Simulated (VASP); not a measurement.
# Which axis? Three views of ErNi

ErNi in the orthorhombic space group Pnma, a = 6.744 Å, b = 4.163 Å and c = 5.236 Å. This is the relaxed structure, by PBEsol in VASP.

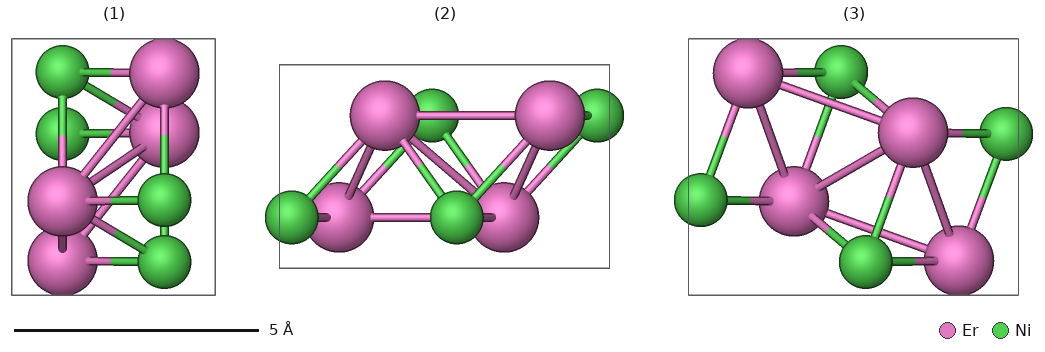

## Read from the plot

1. Panel (1) looks down which axis?
2. Panel (2) looks down which axis?
3. Panel (3) looks down which axis?

## Answers

1. Down a: its outline is spanned by b and c (4.16 by 5.24 Å), which the scale bar confirms.
2. Down c: its outline is spanned by a and b (6.74 by 4.16 Å), which the scale bar confirms.
3. Down b: its outline is spanned by a and c (6.74 by 5.24 Å), which the scale bar confirms.

Measured cost: 18 min on 8 MPI ranks of Intel Xeon Platinum 8488C (Sapphire Rapids), shared host (VASP, cell relaxation, PBEsol, spin-polarised, ErNi, 8 atoms, k-mesh 4×6×5, cutoff 360 eV).
